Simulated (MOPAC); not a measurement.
# CH3F (fluoromethane): RM1

Aim: the adiabatic ionisation energy of CH3F (fluoromethane) at RM1, from 2 runs. 

The results are computed with MOPAC 23.2.5.

1 further run of the same task is left out (set aside as unsound or not needed).

**What was measured.**

From NIST CCCBDB, for the gas: dipole moment 1.85 D.

From Active Thermochemical Tables, for the gas at 298.15 K: heat of formation -56.5 kcal/mol.

The results are compared with them further down.

## (1) The system as given

CH3F has 5 atoms, charge 0, and is taken as a singlet. As SMILES, `CF`. All atoms were displaced at random from a relaxed shape. The run starts from this shape.

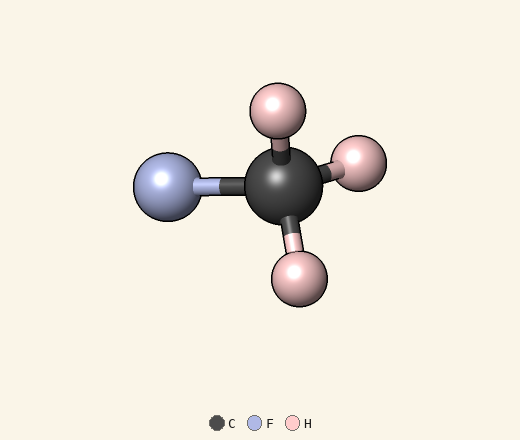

Viewed from a chosen angle; carbon dark grey, fluorine light blue, hydrogen pink.

## (2) A geometry optimisation at RM1

File mol.mop:

```
RM1 GRADIENTS GNORM=0.02 MULLIK SINGLET CYCLES=300 DISP THREADS=1 AUX(PRECISION=6)
CH3F optimise

C     -0.065819 1     0.027511 1    -0.012255 1
F      1.100241 1    -0.713001 1    -0.165786 1
H     -0.919371 1    -0.615582 1    -0.069429 1
H     -0.105661 1     0.823758 1    -0.780329 1
H     -0.024670 1     0.514595 1     0.998771 1
```

Run with:

```
mopac mol.mop
```

mol.out, shortened:

```text
MOPAC v23.2.5
RM1 CALCULATION RESULTS
[...]
 *  GNORM      - EXIT WHEN GRADIENT NORM DROPS BELOW 0.020
[...]
           Empirical Formula: C H3 F  =     5 atoms
      MOLECULAR POINT GROUP   :   C1
[...]
 CYCLE:     1 TIME:   0.000 TIME LEFT:  2.00D  GRAD.:    89.183 HEAT: -51.10911
[...]
 CYCLE:    24 TIME:   0.000 TIME LEFT:  2.00D  GRAD.:     0.045 HEAT: -52.89216
[...]
     SCF FIELD WAS ACHIEVED
[...]
                              SUM =        -52.89216 KCAL/MOL = FINAL HEAT OF FORMATION
          TOTAL ENERGY            =       -655.64641 EV
          ELECTRONIC ENERGY       =      -1188.31953 EV
          CORE-CORE REPULSION     =        532.67312 EV
          COSMO AREA              =         63.00 SQUARE ANGSTROMS
          COSMO VOLUME            =         44.58 CUBIC ANGSTROMS
          GRADIENT NORM           =          0.04470          =       0.01999 PER ATOM
          IONIZATION POTENTIAL    =         12.522380 EV
          HOMO LUMO ENERGIES (EV) =        -12.522  3.955
          NO. OF FILLED LEVELS    =          7
          MOLECULAR WEIGHT        =         34.0331         POINT GROUP:  C3v
[...]
                             CARTESIAN COORDINATES
   1    C       -0.039131838     0.024857987    -0.003702285
   2    F        1.083312228    -0.703688596    -0.167665065
   3    H       -0.927509684    -0.622919101    -0.077915161
   4    H       -0.103899578     0.804201953    -0.780093742
   5    H       -0.036921007     0.510215831     0.985655396
           Empirical Formula: C H3 F  =     5 atoms
      MOLECULAR POINT GROUP   :   C3v
[...]
              NET ATOMIC CHARGES AND DIPOLE CONTRIBUTIONS
  ATOM NO.   TYPE          CHARGE      No. of ELECS.   s-Pop       p-Pop
    1          C           0.070547        3.9295     1.14577     2.78368
    2          F          -0.222566        7.2226     1.91484     5.30773
    3          H           0.050653        0.9493     0.94935
    4          H           0.050675        0.9493     0.94932
    5          H           0.050690        0.9493     0.94931
 DIPOLE           X         Y         Z       TOTAL
 POINT-CHG.    -1.431     0.929     0.209     1.719
 HYBRID         0.025    -0.017    -0.004     0.030
 SUM           -1.406     0.913     0.205     1.689
[...]
 * JOB ENDED NORMALLY *
[...]
```

Run time: 0.04 s. Hardware: 1 thread of Arm Neoverse V1, shared host.

The path in brief:

```
step  energy from the first frame kept (eV)  largest force (eV/Å)
   0                                 0.0000                2.8972
   1                                -0.0332                2.6971
   2                                -0.0735                0.4693
   3                                -0.0749                0.4445
   4                                -0.0757                0.3495
   5                                -0.0760                0.2533
   6                                -0.0772                0.0378
   7                                -0.0772                0.0381
   8                                -0.0773                0.0174
   9                                -0.0773                0.0089
  10                                -0.0773                0.0051
  11                                -0.0773                0.0023
  12                                -0.0773                0.0021
  13                                -0.0773                0.0019
  14                                -0.0773                0.0016
  15                                -0.0773                0.0016
  16                                -0.0773                0.0016
  17                                -0.0773                0.0016
  18                                -0.0773                0.0015
  19                                -0.0773                0.0017
  20                                -0.0773                0.0016
  21                                -0.0773                0.0016
  22                                -0.0773                0.0016
  23                                -0.0773                0.0016
```

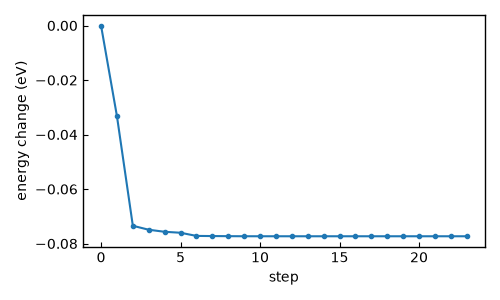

Energy along the run.

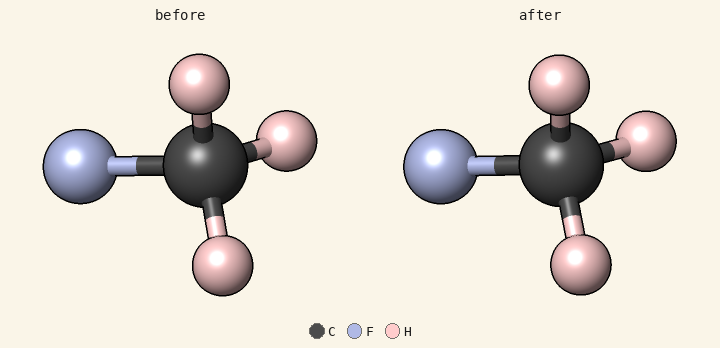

Before and after, at one scale.

After the run. Bond lengths: C1–F2 1.348 Å, C1–H3 1.102 Å, C1–H4 1.102 Å, C1–H5 1.102 Å. Angles: F2–C1–H3 110.2°, F2–C1–H4 110.2°, F2–C1–H5 110.2°, H3–C1–H4 108.7°, H3–C1–H5 108.7°, H4–C1–H5 108.7°.

## (3) The doublet cation: a geometry optimisation at RM1

File run.mop:

```
RM1 DISP GNORM=0.05 CHARGE=1 CYCLES=300 DOUBLET AUX(PRECISION=9) THREADS=1
RM1 optimise

C     -0.039132 +1     0.024858 +1    -0.003702 +1
F      1.083312 +1    -0.703689 +1    -0.167665 +1
H     -0.927510 +1    -0.622919 +1    -0.077915 +1
H     -0.103900 +1     0.804202 +1    -0.780094 +1
H     -0.036921 +1     0.510216 +1     0.985655 +1
```

Run with:

```
mopac run.mop
```

run.out, shortened:

```text
MOPAC v23.2.5
RM1 CALCULATION RESULTS
[...]
 *  GNORM      - EXIT WHEN GRADIENT NORM DROPS BELOW 0.050
[...]
           Empirical Formula: C H3 F  =     5 atoms
      MOLECULAR POINT GROUP   :   C3v
[...]
 CYCLE:     1 TIME:   0.000 TIME LEFT:  2.00D  GRAD.:   177.535 HEAT:  231.0298
[...]
 CYCLE:    23 TIME:   0.000 TIME LEFT:  2.00D  GRAD.:     0.045 HEAT:  214.4949
[...]
     SCF FIELD WAS ACHIEVED
[...]
                              SUM =        214.49489 KCAL/MOL = FINAL HEAT OF FORMATION
          TOTAL ENERGY            =       -644.05141 EV
          ELECTRONIC ENERGY       =      -1175.11169 EV
          CORE-CORE REPULSION     =        531.06028 EV
          COSMO AREA              =         64.04 SQUARE ANGSTROMS
          COSMO VOLUME            =         45.47 CUBIC ANGSTROMS
          GRADIENT NORM           =          0.04529          =       0.02026 PER ATOM
          IONIZATION POTENTIAL    =         19.635741 EV
          ALPHA SOMO LUMO (EV)    =        -19.636 -6.425
          BETA  SOMO LUMO (EV)    =        -20.903-10.257
          NO. OF ALPHA ELECTRONS  =          7
          NO. OF BETA  ELECTRONS  =          6
          MOLECULAR WEIGHT        =         34.0331         POINT GROUP:  Cs
[...]
                             CARTESIAN COORDINATES
   1    C        0.037762858     0.014712378     0.075103710
   2    F        1.091445798    -0.699501796    -0.167174223
   3    H       -1.001149708    -0.441273858    -0.350759065
   4    H       -0.382574185     0.646845933    -0.869385620
   5    H        0.014631988     0.502771258     1.073616304
           Empirical Formula: C H3 F  =     5 atoms
      MOLECULAR POINT GROUP   :   Cs
[...]
              NET ATOMIC CHARGES AND DIPOLE CONTRIBUTIONS
  ATOM NO.   TYPE          CHARGE      No. of ELECS.   s-Pop       p-Pop
    1          C           0.202873        3.7971     1.20694     2.59019
    2          F           0.004354        6.9956     1.90277     5.09287
    3          H           0.291094        0.7089     0.70891
    4          H           0.290996        0.7090     0.70900
    5          H           0.210683        0.7893     0.78932
 DIPOLE           X         Y         Z       TOTAL
 POINT-CHG.    -4.656     2.545    -0.208     5.310
 HYBRID        -0.038    -0.120    -0.296     0.322
 SUM           -4.694     2.426    -0.504     5.308
[...]
                    (S**2)  =    0.753771
[...]
 * JOB ENDED NORMALLY *
[...]
```

Wall time 0.06 s (1 thread of Arm Neoverse V1, shared host).

Steps, from the record of the run:

```csv
step,energy from the first frame kept (eV),largest force (eV/Å)
0,0.0000,6.1679
1,-0.1204,6.8478
2,-0.4090,1.6244
3,-0.4595,1.3470
4,-0.5284,0.8716
5,-0.5620,0.8462
6,-0.5897,0.5937
7,-0.6094,0.4940
8,-0.6448,0.5451
9,-0.6590,0.4442
10,-0.6804,0.3789
11,-0.6871,0.3128
12,-0.6986,0.3961
13,-0.7049,0.2360
14,-0.7085,0.1493
15,-0.7132,0.1510
16,-0.7157,0.1218
17,-0.7163,0.0640
18,-0.7169,0.0308
19,-0.7170,0.0149
20,-0.7170,0.0096
21,-0.7170,0.0047
22,-0.7170,0.0015
```

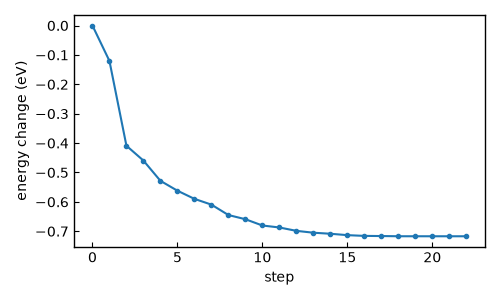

Energy along the run.

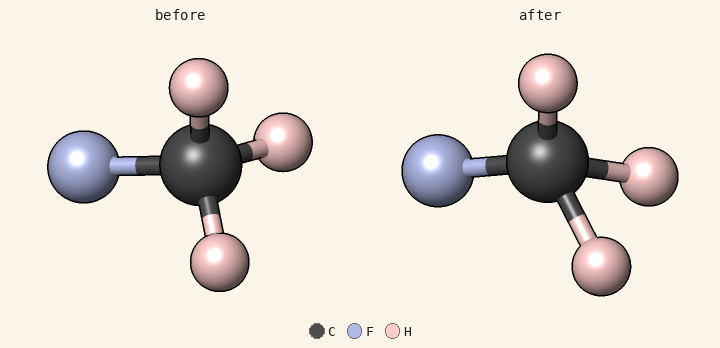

Before and after, at one scale.

After the run. Bond lengths: C1–F2 1.296 Å, C1–H3 1.212 Å, C1–H4 1.212 Å, C1–H5 1.112 Å. Angles: F2–C1–H3 115.1°, F2–C1–H4 115.1°, F2–C1–H5 115.3°, H3–C1–H4 68.0°, H3–C1–H5 117.6°, H4–C1–H5 117.6°.

## (4) Outcome

At RM1:

| quantity | value |
| --- | --- |
| run 1, RM1: total energy at the end | -24.09456 Eh |
| run 1, RM1: dipole moment | 1.69 D |
| run 1, RM1: HOMO energy | -12.52 eV |
| run 1, RM1: LUMO energy | 3.96 eV |
| run 1, RM1: HOMO–LUMO gap | 16.48 eV |
| run 1, RM1: heat of formation | -52.9 kcal/mol |
| doublet cation: total energy at the end | -23.66845 Eh |
| doublet cation: HOMO energy (over α and β) | -19.64 eV |
| doublet cation: heat of formation | 214.5 kcal/mol |
| doublet cation: ⟨S²⟩ | 0.754 |
| adiabatic ionisation energy (to the doublet cation, no zero-point term) | 11.595 eV |

**Reading.** The adiabatic ionisation energy (to the doublet cation, no zero-point term) is 11.59 eV (1119 kJ/mol). The optimisation (run 1, RM1) took 23 steps and changed the energy by -0.077 eV. Mulliken charges (run 1, RM1) run from -0.24 on F2 to +0.09 on H5. The measured dipole moment is 1.85 D (NIST CCCBDB); the computed value is 0.16 D (9 %) too low. The measured heat of formation at 298 K is -56.5 kcal/mol (Active Thermochemical Tables); the method is off by +3.7 kcal/mol. The optimisation (doublet cation) took 22 steps and changed the energy by -0.717 eV.
